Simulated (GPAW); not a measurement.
# XANES of MgO at the Mg K edge

MgO, hexagonal, space group P6₃mc (No. 186), a = 3.308 Å and c = 4.983 Å. Nearest to the absorbing atom are four O at 1.97 to 1.99 Å. The Mg K edge was computed with LDA in GPAW, from dipole transitions into the empty bands. One of the 12 atoms of the repeated cell carries a full core hole. Each line is drawn as a Gaussian of 0.9 eV full width that widens to 3.5 eV at 25 eV.

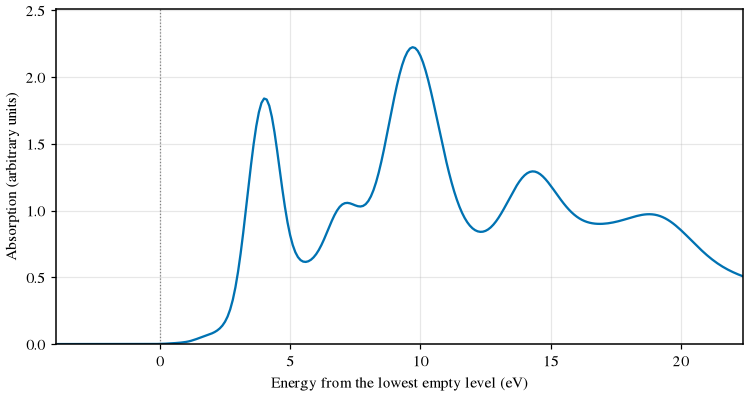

**Which states does this edge probe?** Since the electron starts in a 1s level, only empty states of p character at the Mg atom show.

**At what energy does the absorption peak in the range shown?** 9.7 eV above the lowest empty level.

With holes 5.7 Å apart the shape may not be converged with the size of the cell. At the upper end the intensity may be too low, as the partial waves used there are incomplete. MgO normally takes another structure (Fm3̄m).

Measured cost of the runs behind these results (GPAW, LDA, MgO, cutoff 500 eV), all on 4 MPI ranks of Intel Xeon Platinum 8488C (Sapphire Rapids), shared host:

| run | atoms | k-mesh | spectrum's k-mesh | empty bands | core hole | wall time |
| --- | --- | --- | --- | --- | --- | --- |
| SCF | 4 | 9×9×5 | – | – | – | 14 s |
| core-level spectrum | 12 | 4×4×4 | 5×5×5 | 87 | FCH | 2.1 min |
